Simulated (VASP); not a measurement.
## Born-charge calculation of GaN (part 1 of 2)

- system: GaN (Fm-3m, 2 atoms in the cell)
- method: Kohn-Sham DFT of a periodic cell, LDA, VASP PAW LDA potentials, recommended, no spin polarisation (VASP 6.6.1)

The structure derives from a Materials Project entry.

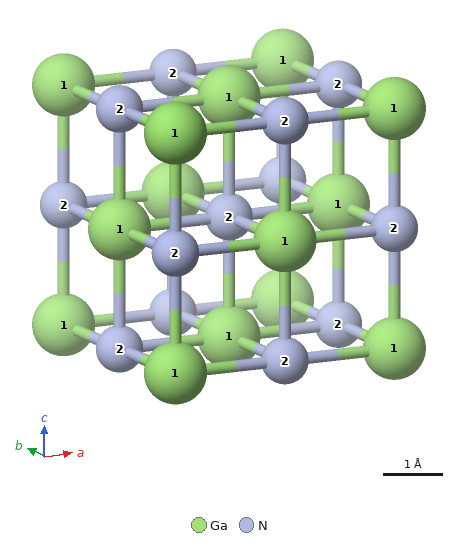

Fig. 1: The structure as given in the input (ball-and-stick view of the cell 4 times as large as that of the calculation, set on its symmetry axes, seen at an oblique angle; atoms are numbered from 1 in the order of the input). Near neighbours in the crystal (not all of them lie inside the picture): Ga has 6 N at 2.09 Å; N has 6 Ga at 2.09 Å.

INCAR
```
SYSTEM = GaN
ALGO = Normal ; EDIFF = 1E-8
ENCUT = 350 ; IBRION = 8
ISIF = 2 ; ISMEAR = 0
LASPH = .True. ; LCHARG = .False.
LEPSILON = .True. ; LREAL = .False.
LWAVE = .False. ; NELM = 60
NSW = 1 ; PREC = Accurate
SIGMA = 0.02
```

KPOINTS
```
k-points
0
Gamma
  14 14 14
  0 0 0
```

POSCAR
```
GaN
1.0
    0.0000000000      2.0941500000      2.0941500000
    2.0941500000      0.0000000000      2.0941500000
    2.0941500000      2.0941500000      0.0000000000
Ga N
1 1
Direct
    0.0000000000      0.0000000000      1.0000000000
    0.5000000000      0.5000000000      0.5000000000
```

Hardware: 1 thread of Intel Xeon (Granite Rapids), 192 GiB of memory available, shared host.

Run as:
```bash
cat potpaw_LDA.64/Ga_d/POTCAR potpaw_LDA.64/N/POTCAR > POTCAR
mpirun -np 1 vasp_std > vasp.out
```

OSZICAR
```
N       E                     dE             d eps       ncg     rms          rms(c)
DAV:   1     0.640360305035E+02    0.64036E+02   -0.78864E+03  2966   0.213E+03
DAV:   2    -0.108669721205E+02   -0.74903E+02   -0.70401E+02  3104   0.292E+02
DAV:   3    -0.148225628271E+02   -0.39556E+01   -0.39380E+01  3084   0.662E+01
DAV:   4    -0.148617958285E+02   -0.39233E-01   -0.39217E-01  3149   0.658E+00
DAV:   5    -0.148622709248E+02   -0.47510E-03   -0.47509E-03  2943   0.694E-01    0.709E+00
DAV:   6    -0.131450059987E+02    0.17173E+01   -0.48857E+00  3760   0.488E+01    0.264E+00
DAV:   7    -0.131146640658E+02    0.30342E-01   -0.23031E-01  2759   0.543E+00    0.160E+00
DAV:   8    -0.130889637630E+02    0.25700E-01   -0.37637E-02  3440   0.252E+00    0.387E-01
DAV:   9    -0.130878884483E+02    0.10753E-02   -0.65490E-03  3433   0.218E+00    0.976E-02
DAV:  10    -0.130877725102E+02    0.11594E-03   -0.49370E-04  3147   0.312E-01    0.136E-02
[... 132 further cycles ...]
RMM:   2    -0.224311460985E+00   -0.25166E-03   -0.52307E-03 10514   0.876E-01    0.154E-01
RMM:   3    -0.225418658018E+00   -0.11072E-02   -0.11380E-03 11350   0.309E-01    0.799E-02
RMM:   4    -0.226831232507E+00   -0.14126E-02   -0.38776E-04 11370   0.152E-01    0.190E-02
RMM:   5    -0.226942545993E+00   -0.11131E-03   -0.14819E-05 11949   0.364E-02    0.816E-03
RMM:   6    -0.226891079308E+00    0.51467E-04   -0.85050E-07 11604   0.895E-03    0.130E-03
RMM:   7    -0.226883146755E+00    0.79326E-05   -0.55022E-08 12075   0.235E-03    0.274E-04
RMM:   8    -0.226885225108E+00   -0.20784E-05   -0.40772E-09 11619   0.651E-04    0.579E-05
RMM:   9    -0.226884506878E+00    0.71823E-06   -0.40560E-10 12054   0.190E-04    0.125E-05
RMM:  10    -0.226884324963E+00    0.18192E-06    0.44075E-11 12201   0.584E-05    0.817E-07
RMM:  11    -0.226884319684E+00    0.52788E-08    0.46661E-11 11851   0.190E-05    0.627E-07
 Linear response finished
```

Parts of OUTCAR
```
SYSTEM = GaN
   EDIFF = 1E-8
   ENCUT = 350
   IBRION = 8
   ISIF = 2
   ISMEAR = 0
   LASPH = .True.
   LEPSILON = .True.
   LREAL = .False.
   NELM = 60
   NSW = 1
   PREC = Accurate

 ion  position               nearest neighbor table
   1  0.000  0.000  0.000-   2 2.09   2 2.09   2 2.09   2 2.09   2 2.09   2 2.09
   2  0.500  0.500  0.500-   1 2.09   1 2.09   1 2.09   1 2.09   1 2.09   1 2.09

  LATTYP: Found a face centered cubic cell.
 ALAT       =     4.1883000000

  Lattice vectors:

 A1 = (   0.0000000000,   2.0941500000,   2.0941500000)
 A2 = (   2.0941500000,   0.0000000000,   2.0941500000)
 A3 = (   2.0941500000,   2.0941500000,   0.0000000000)

Analysis of symmetry for initial positions (statically):
=====================================================================
 Subroutine PRICEL returns:
 Original cell was already a primitive cell.

 Routine SETGRP: Setting up the symmetry group for a
 face centered cubic supercell.

 Subroutine GETGRP returns: Found 48 space group operations
 (whereof 48 operations were pure point group operations)
 out of a pool of 48 trial point group operations.

The static configuration has the point symmetry O_h .

Analysis of symmetry for dynamics (positions and initial velocities):
=====================================================================
 Subroutine PRICEL returns:
 Original cell was already a primitive cell.

 Routine SETGRP: Setting up the symmetry group for a
 face centered cubic supercell.

 Subroutine GETGRP returns: Found 48 space group operations
 (whereof 48 operations were pure point group operations)
 out of a pool of 48 trial point group operations.

The dynamic configuration has the point symmetry O_h .

 Subroutine INISYM returns: Found 48 space group operations
 (whereof 48 operations are pure point group operations),
 and found     1 'primitive' translations

----------------------------------------------------------------------------------------

                                     Primitive cell

  volume of cell :      18.3676

  direct lattice vectors                    reciprocal lattice vectors
     0.000000000  2.094150000  2.094150000    -0.238760356  0.238760356  0.238760356
     2.094150000  0.000000000  2.094150000     0.238760356 -0.238760356  0.238760356
     2.094150000  2.094150000  0.000000000     0.238760356  0.238760356 -0.238760356

  length of vectors
     2.961575332  2.961575332  2.961575332     0.413545068  0.413545068  0.413545068

  position of ions in fractional coordinates (direct lattice)
     0.000000000  0.000000000  0.000000000
     0.500000000  0.500000000  0.500000000

  ion indices of the primitive-cell ions
   primitive index   ion index
                 1           1
                 2           2

----------------------------------------------------------------------------------------

 KPOINTS: k-points

Automatic generation of k-mesh.
 Grid dimensions read from file:
 generate k-points for:   14   14   14

 Generating k-lattice:

  Cartesian coordinates                     Fractional coordinates (reciprocal lattice)
    -0.017054311  0.017054311  0.017054311     0.071428571  0.000000000  0.000000000
     0.017054311 -0.017054311  0.017054311     0.000000000  0.071428571  0.000000000
     0.017054311  0.017054311 -0.017054311     0.000000000  0.000000000  0.071428571

  Length of vectors
     0.029538933  0.029538933  0.029538933

  Shift w.r.t. Gamma in fractional coordinates (k-lattice)
     0.000000000  0.000000000  0.000000000

 Subroutine IBZKPT returns following result:
 ===========================================

 Found    104 irreducible k-points:

 Following reciprocal coordinates:
            Coordinates               Weight
  0.000000  0.000000  0.000000      1.000000
  0.071429  0.000000  0.000000      8.000000
  0.142857  0.000000  0.000000      8.000000
  0.214286  0.000000  0.000000      8.000000
  0.285714  0.000000  0.000000      8.000000
  0.357143  0.000000  0.000000      8.000000
  0.428571  0.000000  0.000000      8.000000
  0.500000  0.000000  0.000000      4.000000
  0.071429  0.071429  0.000000      6.000000
  0.142857  0.071429  0.000000     24.000000
  0.214286  0.071429  0.000000     24.000000
  0.285714  0.071429  0.000000     24.000000
  0.357143  0.071429  0.000000     24.000000
  0.428571  0.071429  0.000000     24.000000
  0.500000  0.071429  0.000000     24.000000
 -0.428571  0.071429  0.000000     24.000000
 -0.357143  0.071429  0.000000     24.000000
 -0.285714  0.071429  0.000000     24.000000
 -0.214286  0.071429  0.000000     24.000000
 -0.142857  0.071429  0.000000     24.000000
 -0.071429  0.071429  0.000000     12.000000
  0.142857  0.142857  0.000000      6.000000
  0.214286  0.142857  0.000000     24.000000
  0.285714  0.142857  0.000000     24.000000
 [... further k-points ...]
   k-points           NKPTS =    104   k-points in BZ     NKDIM =    104   number of bands    NBANDS=     13
   number of dos      NEDOS =    301   number of ions     NIONS =      2
   total plane-waves  NPLWV =   5832
   dimension x,y,z NGX =    18 NGY =   18 NGZ =   18
   dimension x,y,z NGXF=    36 NGYF=   36 NGZF=   36
   ions per type =               1   1
   NGX,Y,Z   is equivalent  to a cutoff of  10.10, 10.10, 10.10 a.u.
   NGXF,Y,Z  is equivalent  to a cutoff of  20.21, 20.21, 20.21 a.u.
 SYSTEM =  GaN
   PREC   = accura    normal or accurate (medium, high low for compatibility)
   ISTART =      0    job   : 0-new  1-cont  2-samecut
   ICHARG =      2    charge: 1-file 2-atom 10-const
   ISPIN  =      1    spin polarized calculation?
   LNONCOLLINEAR =      F non collinear calculations
   LSORBIT =      F    spin-orbit coupling
   LASPH  =      T    aspherical Exc in radial PAW
   ENCUT  =  350.0 eV  25.72 Ry    5.07 a.u.   4.52  4.52  4.52*2*pi/ulx,y,z
   NELM   =     60;   NELMIN=  2; NELMDL= -5     # of ELM steps
   EDIFF  = 0.1E-07   stopping-criterion for ELM
   LREAL  =      F    real-space projection
   EDIFFG = 0.1E-06   stopping-criterion for IOM
   NSW    =      1    number of steps for IOM
   IBRION =      8    ionic relax: 0-MD 1-quasi-New 2-CG
   NFREE  =      0    steps in history (QN), initial steepest desc. (CG)
   ISIF   =      2    stress and relaxation
   ISYM   =      2    0-nonsym 1-usesym 2-fastsym
   POTIM  = 0.5000    time-step for ionic-motion
   TEBEG  =    0.0;   TEEND  =   0.0 temperature during run
   PSTRESS=    0.0 pullay stress
   NELECT =      18.0000    total number of electrons
   NUPDOWN=      -1.0000    fix difference up-down
   EMIN   =  10.00;   EMAX   =-10.00  energy-range for DOS
   EFERMI =   0.00;   METHOD = LEGACY
   ISMEAR =     0;   SIGMA  =   0.02  broadening in eV -4-tet -1-fermi 0-gaus
   EFERMI_NEDOS =   21; number of points for ismear=-14 and -15
   IALGO  =     38    algorithm
   IMIX   =      4    mixing-type and parameters
     AMIX     =   0.40;   BMIX     =  1.00
     AMIX_MAG =   1.60;   BMIX_MAG =  1.00
  volume/ion in A,a.u.               =       9.18        61.98
  Fermi-wavevector in a.u.,A,eV,Ry     =   1.626102  3.072888 35.976646  2.644209
  Thomas-Fermi vector in A             =   2.719117
   LORBIT       =      0    0 simple, 1 ext, 2 COOP (PROOUT), +10 PAW based schemes
   GGA     = CA    functional components
   LHFCALC =     F    Hartree Fock is set to
   AEXX    =    0.0000 exact exchange contribution
   IVDW    =     0    specifies the selected vdW correction
   LEPSILON=     T    determine dielectric tensor
   LRPA    =     F    only Hartree local field effects (RPA)
 non-spin polarized calculation
 Gauss-broadening in eV      SIGMA  =   0.02
  energy-cutoff  :      350.00
  volume of cell :       18.37
 maximum number of plane-waves:       290
   NGX =  9   NGY =  9   NGZ =  9

--------------------------------------- Ionic step        1  -------------------------------------------

 number of electron      18.0000022 magnetization

 E-fermi :   8.1406     XC(G=0): -13.6382     alpha+bet :-16.5546

 val. band max:        8.0414128789   @ k =  -0.2143   0.1429   0.0000
 cond. band min:       8.6140863831   @ k =   0.5000   0.5000   0.0000
 fundamental gap:      0.5726735042
 Fermi energy:         8.1405897347

 k-point     1 :       0.0000    0.0000    0.0000
  band No.  band energies     occupation
      1      -9.4713      2.00000
      2      -6.0452      2.00000
      3      -6.0452      2.00000
      4      -6.0452      2.00000
      5      -5.9411      2.00000
      6      -5.9411      2.00000
      7       7.4696      2.00000
      8       7.4696      2.00000
      9       7.4696      2.00000
     10      10.6183      0.00000
     11      22.8491      0.00000
     12      22.8491      0.00000
     13      22.8491      0.00000

 k-point     2 :       0.0714    0.0000    0.0000
  band No.  band energies     occupation
      1      -9.3673      2.00000
      2      -6.0498      2.00000
      3      -6.0388      2.00000
      4      -6.0388      2.00000
      5      -5.9492      2.00000
      6      -5.9492      2.00000
      7       6.8289      2.00000
      8       7.4881      2.00000
      9       7.4881      2.00000
     10      11.1530      0.00000
     11      21.1278      0.00000
     12      22.4316      0.00000
     13      22.4316      0.00000

 k-point     3 :       0.1429    0.0000    0.0000
  band No.  band energies     occupation
      1      -9.0604      2.00000
      2      -6.0626      2.00000
      3      -6.0358      2.00000
      4      -6.0358      2.00000
      5      -5.9569      2.00000
      6      -5.9569      2.00000
      7       5.4841      2.00000
      8       7.5366      2.00000
      9       7.5366      2.00000
     10      12.1038      0.00000
     11      19.3512      0.00000
     12      21.2753      0.00000
     13      21.2753      0.00000

 k-point     4 :       0.2143    0.0000    0.0000
  band No.  band energies     occupation
      1      -8.5670      2.00000
      2      -6.0808      2.00000
      3      -6.0697      2.00000
      4      -6.0697      2.00000
      5      -5.9294      2.00000
      6      -5.9294      2.00000
      7       3.9558      2.00000
      8       7.6009      2.00000
      9       7.6009      2.00000
     10      12.8771      0.00000
     11      18.1099      0.00000
     12      19.9591      0.00000
     13      19.9591      0.00000
```

Cost: the VASP run behind this (2 atoms in its input) needed 2 min (wall time) on one MPI rank of Intel Xeon 6975P-C (Granite Rapids). The machine was shared with other jobs, which can slow a run.
